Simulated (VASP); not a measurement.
# HgBr₂ seen along its three axes

HgBr₂ in the orthorhombic space group Cmc2₁, with a = 4.209 Å, b = 6.771 Å and c = 11.954 Å. This is the relaxed structure, by LDA in VASP.

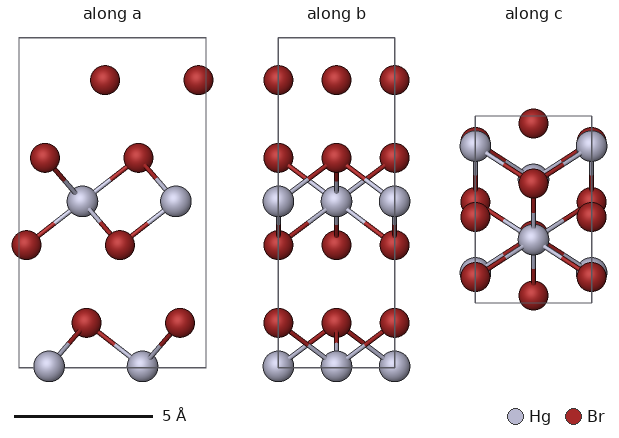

All three outlines are rectangles: b and c (6.77 by 11.95 Å) down a, a and c (4.21 by 11.95 Å) down b and a and b (4.21 by 6.77 Å) down c.

Atoms that lie behind one another merge in such a view: the 18 balls drawn show at 12 places down a, 18 places down b and 18 places down c.

The relaxed cell's volume is 13.3 % smaller than the measured one.

Run time: 17 min on 2 MPI ranks of AMD EPYC 7R43 (Zen 3), shared host (VASP, cell relaxation, LDA, HgBr2, 6 atoms, k-mesh 6×6×2, cutoff 520 eV).
